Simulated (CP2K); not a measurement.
# CH2F2 (difluoromethane) at B3LYP/6-31G(d) (spherical functions)

What is the energy change on altering one bond length of CH2F2 (difluoromethane) at B3LYP/6-31G* (spherical functions)? 

The calculation is run with CP2K 2026.2.

2 further runs of the same task are left out: 1 that didn't finish, 1 set aside as unsound or not needed.

**What was measured.**

From NIST CCCBDB, for the gas: dipole moment 1.97 D.

The runs below are set against these values where they give the same quantity.

### Step 1. The system as given

The species is CH2F2 (5 atoms), meant as a singlet with charge 0. SMILES: `FCF`. The shape is that of a PBE0-D4/def2-TZVP optimisation.

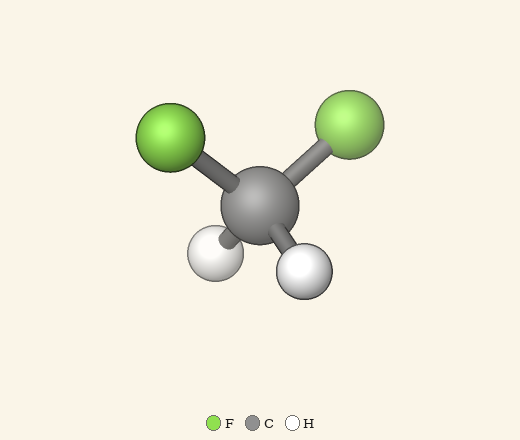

Viewed from a chosen angle; fluorine green, carbon grey, hydrogen white.

### Step 2. A single-point energy at B3LYP/6-31G(d) (spherical functions)

gas.inp

```
&FORCE_EVAL
 METHOD Quickstep
 &DFT
  BASIS_SET_FILE_NAME ./6_31gs.basis
  POTENTIAL_FILE_NAME POTENTIAL
  ! Quickstep
  &QS
   METHOD GAPW
   EPS_DEFAULT 1.0E-10
  &END QS
  &MGRID
   CUTOFF 280
   REL_CUTOFF 50
   NGRIDS 4
  &END MGRID
  &POISSON
   PERIODIC NONE
   POISSON_SOLVER WAVELET
  &END POISSON
  ! self-consistent field
  &SCF
   SCF_GUESS ATOMIC
   EPS_SCF 1.0E-07
   MAX_SCF 150
   ADDED_MOS 5
   &DIAGONALIZATION
    ALGORITHM STANDARD
   &END DIAGONALIZATION
   &MIXING
    METHOD DIRECT_P_MIXING
    ALPHA 0.4
   &END MIXING
  &END SCF
  &XC
   &XC_FUNCTIONAL
    &HYB_GGA_XC_B3LYP
    &END HYB_GGA_XC_B3LYP
   &END XC_FUNCTIONAL
   &HF
    FRACTION 0.2
    &SCREENING
     EPS_SCHWARZ 1.0E-10
    &END SCREENING
    &MEMORY
     MAX_MEMORY 1050
    &END MEMORY
   &END HF
  &END XC
  &PRINT
   &MOMENTS
    PERIODIC F
    REFERENCE COM
    MAX_MOMENT 1
   &END MOMENTS
   &MO ON
    ENERGIES T
    OCCUPATION_NUMBERS T
    NDIGITS 6
    &EACH
     QS_SCF 0
    &END EACH
    ADD_LAST NUMERIC
   &END MO
   &LOWDIN ON
   &END LOWDIN
   &HIRSHFELD OFF
   &END HIRSHFELD
  &END PRINT
 &END DFT
 ! atoms, cell and kinds
 &SUBSYS
  &CELL
   ABC 12.2 12.2 12.2
   PERIODIC NONE
  &END CELL
  &COORD
   SCALED T
   F    0.41131967   0.51848770   0.55715164
   C    0.50012295   0.50143033   0.49316803
   F    0.58868033   0.48812705   0.55837295
   H    0.48759836   0.42634836   0.44585656
   H    0.51284426   0.57365164   0.44162705
  &END COORD
  &KIND F
   BASIS_SET 6-31Gs
   POTENTIAL ALL
   LEBEDEV_GRID 194
   RADIAL_GRID 100
  &END KIND
  &KIND C
   BASIS_SET 6-31Gs
   POTENTIAL ALL
   LEBEDEV_GRID 194
   RADIAL_GRID 100
  &END KIND
  &KIND H
   BASIS_SET 6-31Gs
   POTENTIAL ALL
   LEBEDEV_GRID 194
   RADIAL_GRID 100
  &END KIND
 &END SUBSYS
&END FORCE_EVAL

&GLOBAL
 PROJECT gas
 RUN_TYPE ENERGY
 PRINT_LEVEL MEDIUM
&END GLOBAL
```

Command:

```sh
$ OMP_NUM_THREADS=1 cp2k.psmp -i gas.inp -o gas.out
```

Output:

```text
CP2K| version string:                                       CP2K version 2026.2
 CP2K| Input file name                                                   gas.inp

 GLOBAL| Basis set file name                                      ./6_31gs.basis
 GLOBAL| Potential file name                                           POTENTIAL
 GLOBAL| Coordinate file name                                      __STD_INPUT__
 GLOBAL| Method name                                                        CP2K
 GLOBAL| Project name                                                        gas
 GLOBAL| Run type                                                         ENERGY
 GLOBAL| FFT library                                                       FFTW3
 GLOBAL| Diagonalization library                                       ScaLAPACK
 GLOBAL| Global print level                                               MEDIUM
 GLOBAL| Total number of message passing processes                             1
 GLOBAL| Number of threads for this process                                    1
 GLOBAL| CPU model name                                                  UNKNOWN

 CELL| Volume [angstrom^3]:                                          1815.848000
 CELL| Vector a [angstrom]:      12.200     0.000     0.000   |a| =    12.200000
 CELL| Vector b [angstrom]:       0.000    12.200     0.000   |b| =    12.200000
 CELL| Vector c [angstrom]:       0.000     0.000    12.200   |c| =    12.200000
 CELL| Angle (b,c), alpha [degree]:                                    90.000000
 CELL| Angle (a,c), beta  [degree]:                                    90.000000
 CELL| Angle (a,b), gamma [degree]:                                    90.000000
 CELL| Numerically orthorhombic:                                             YES
 CELL| Periodicity                                                          NONE

 GENERATE|  Preliminary Number of Bonds generated:                             0
 GENERATE|  Achieved consistency in connectivity generation.

 DFT| Spin restricted Kohn-Sham (RKS) calculation                            RKS
 DFT| Multiplicity                                                             1
 DFT| Number of spin states                                                    1
 DFT| Charge                                                                   0
 DFT| Self-interaction correction (SIC)                                       NO
 DFT| Cutoffs: density                                              1.000000E-10
 DFT|          gradient                                             1.000000E-10
 DFT|          tau                                                  1.000000E-10
 DFT|          cutoff_smoothing_range                               0.000000E+00
 DFT| XC density smoothing                                                  NONE
 DFT| XC derivatives                                                          PW

 FUNCTIONAL| HYB_GGA_XC_B3LYP:
 FUNCTIONAL| {scale=1.000, spin-unpolarized}

 QS| Method:                                                                GAPW
 QS| Density plane wave grid type                        NON-SPHERICAL FULLSPACE
 QS| Number of grid levels:                                                    4
 QS| Density cutoff [a.u.]:                                                140.0
 QS| Multi grid cutoff [a.u.]: 1) grid level                               140.0
 QS|                           2) grid level                                46.7
 QS|                           3) grid level                                15.6
 QS|                           4) grid level                                 5.2
 QS| Grid level progression factor:                                          3.0
 QS| Relative density cutoff [a.u.]:                                        25.0
 QS| Interaction thresholds: eps_pgf_orb:                                1.0E-05
 QS|                         eps_filter_matrix:                          0.0E+00
 QS|                         eps_core_charge:                            1.0E-12
 QS|                         eps_rho_gspace:                             1.0E-10
 QS|                         eps_rho_rspace:                             1.0E-10
 QS|                         eps_gvg_rspace:                             1.0E-05
 QS|                         eps_ppl:                                    1.0E-02
 QS|                         eps_ppnl:                                   1.0E-07
 QS| GAPW|      One center basis from orbital basis primitives
 QS| GAPW|                   eps_fit:                                    1.0E-04
 QS| GAPW|                   eps_iso:                                    1.0E-12
 QS| GAPW|                   eps_svd:                                    1.0E-08
 QS| GAPW|                   eps_cpc:                                    1.0E-10
 QS| GAPW|   atom-r-grid: quadrature:                                     GC_LOG
 QS| GAPW|      atom-s-grid:  max l :                                          4
 QS| GAPW|      max_l_rho0 :                                                   2

 ATOMIC KIND INFORMATION

  1. Atomic kind: F                                     Number of atoms:       2

     Orbital Basis Set                                                    6-31Gs

       Number of orbital shell sets:                                           4
       Number of orbital shells:                                               6
       Number of primitive Cartesian functions:                               11
[... 178 lines left out ...]
 SCF WAVEFUNCTION OPTIMIZATION

  Step     Update method      Time    Convergence         Total energy    Change
  ------------------------------------------------------------------------------

     1 P_Mix/Diag. 0.40E+00    4.5     0.54480287      -239.3152152742 -2.39E+02
     2 P_Mix/Diag. 0.40E+00    3.2     0.33652523      -239.1535490158  1.62E-01
     3 P_Mix/Diag. 0.40E+00    2.8     0.20607367      -239.0710381651  8.25E-02
     4 P_Mix/Diag. 0.40E+00    2.5     0.12615439      -239.0271733082  4.39E-02
     5 P_Mix/Diag. 0.40E+00    2.4     0.07727514      -239.0029855163  2.42E-02
     6 DIIS/Diag.  0.26E-02    2.4     0.04899622      -238.9892686959  1.37E-02
     7 DIIS/Diag.  0.26E-03    2.5     0.00052385      -238.9698641579  1.94E-02
     8 DIIS/Diag.  0.45E-03    2.4     0.00037432      -238.9698640130  1.45E-07
     9 DIIS/Diag.  0.75E-04    2.4     0.00005210      -238.9698642187 -2.06E-07
    10 DIIS/Diag.  0.74E-05    2.3     0.00000453      -238.9698642244 -5.73E-09
    11 DIIS/Diag.  0.17E-05    2.3     0.00000079      -238.9698642245 -3.40E-11
    12 DIIS/Diag.  0.24E-06    1.9     0.00000011      -238.9698642245 -2.13E-12
    13 DIIS/Diag.  0.24E-06    1.8     0.00000006      -238.9698642245  1.42E-13

  *** SCF run converged in    13 steps ***

  Electronic density on regular grids:        -18.0922944618        7.9077055382
  Core density on regular grids:               26.0000000000        0.0000000000
  Hard and soft densities (Lebedev):          -34.0173394784      -26.1095845084
  Total Rho_soft + Rho1_hard - Rho1_soft      -26.0000494319
  Total charge density (r-space):              -0.0000494319
  Total Rho_soft + Rho0_soft (g-space):        -0.0000510895

  Overlap energy of the core charge distribution:               0.00000162747542
  Self energy of the core charge distribution:               -241.06047390638633
  Core Hamiltonian energy:                                    -15.47561329124805
  Hartree energy:                                              52.22617450477737
  Exchange-correlation energy:                                 -7.92054679673049
  Hartree-Fock Exchange energy:                                -5.21187720694745

  GAPW| Exc from hard and soft atomic rho1:                   -14.02106413790817
  GAPW| local Eh = 1 center integrals:                         -7.50646501750201

  Total energy:                                              -238.96986422446972

 MO| EIGENVALUES AND OCCUPATION NUMBERS
 MO|
 MO|  Index      Eigenvalue [a.u.]        Eigenvalue [eV]             Occupation
 MO|      1             -24.692526            -671.917799               2.000000
 MO|      2             -24.692486            -671.916721               2.000000
 MO|      3             -10.334991            -281.229401               2.000000
[... 14 lines of this table left out ...]
 MO|     18               0.486458              13.237199               0.000000
 MO| Sum:                                                              26.000000
 MO| E(Fermi):           -0.336053 a.u.         -9.144470 eV
 MO| Band gap:            0.444426 a.u.         12.093439 eV

 !-----------------------------------------------------------------------------!
                     Mulliken Population Analysis

 #  Atom  Element  Kind  Atomic population                           Net charge
       1     F        1          9.305407                             -0.305407
       2     C        2          5.638037                              0.361963
       3     F        1          9.305423                             -0.305423
       4     H        3          0.875553                              0.124447
       5     H        3          0.875580                              0.124420
 # Total charge                             26.000000                  0.000000

 !-----------------------------------------------------------------------------!

 LOWDIN POPULATION ANALYSIS

 #  Atom  Element  Kind  Atomic population                           Net charge
       1     F        1          9.141796                             -0.141796
       2     C        2          5.923227                              0.076773
       3     F        1          9.141813                             -0.141813
       4     H        3          0.896575                              0.103425
       5     H        3          0.896588                              0.103412
 # Total charge                             26.000000                 -0.000000

 ELECTRIC/MAGNETIC MOMENTS
  Reference Point [Bohr]             11.52818154     11.59063428     12.41334543
  Charges
    Electronic=    -26.00000000    Core=    26.00000000    Total=     0.00000000
  Dipoles are based on the traditional operator.
  Dipole moment [Debye]
    X=  0.3151090E-02 Y= -0.4913088E-01 Z= -0.1687539E+01  Total=      1.6882566

 ENERGY| Total FORCE_EVAL ( QS ) energy [hartree]           -238.969864224469717

 MEMORY| Estimated peak process memory [MiB]                                 813

 -------------------------------------------------------------------------------
 ----                             MULTIGRID INFO                            ----
 -------------------------------------------------------------------------------
 count for grid        1:           4325          cutoff [a.u.]          140.00
 count for grid        2:            489          cutoff [a.u.]           46.67
 count for grid        3:            112          cutoff [a.u.]           15.56
 count for grid        4:             12          cutoff [a.u.]            5.19
 total gridlevel count  :           4938

 -------------------------------------------------------------------------------
 -                                                                             -
 -                                T I M I N G                                  -
 -                                                                             -
 -------------------------------------------------------------------------------
 SUBROUTINE                       CALLS  ASD         SELF TIME        TOTAL TIME
                                MAXIMUM       AVERAGE  MAXIMUM  AVERAGE  MAXIMUM
 CP2K                                 1  1.0    0.036    0.036   34.595   34.595
 qs_energies                          1  2.0    0.000    0.000   33.868   33.868
 scf_env_do_scf                       1  3.0    0.000    0.000   33.492   33.492
 scf_env_do_scf_inner_loop           13  4.0    0.002    0.002   33.492   33.492
 qs_ks_update_qs_env                 13  5.0    0.000    0.000   30.490   30.490
 rebuild_ks_matrix                   13  6.0    0.000    0.000   30.489   30.489
 qs_ks_build_kohn_sham_matrix        13  7.0    0.003    0.003   30.489   30.489
 fft_wrap_pw1pw2                    265 10.1    0.008    0.008   18.131   18.131
 fft_wrap_pw1pw2_140                184 11.4    0.169    0.169   17.627   17.627
 qs_vxc_create                       13  8.0    0.000    0.000   13.111   13.111
 xc_vxc_pw_create                    13  9.0    0.173    0.173   13.111   13.111
 fft3d_s                            266 12.1    8.280    8.280    8.291    8.291
 xc_pw_derive                        78 11.0    0.001    0.001    8.121    8.121
 pw_gather_s                        134 11.7    7.927    7.927    7.927    7.927
 pw_poisson_solve                    13  8.0    0.598    0.598    7.736    7.736
 -------------------------------------------------------------------------------

 -------------------------------------------------------------------------------
```

Run time: 35 s. Hardware: 1 thread of Arm Neoverse V1, shared host; peak memory 0.85 GiB.

[end of part 1 of 2]
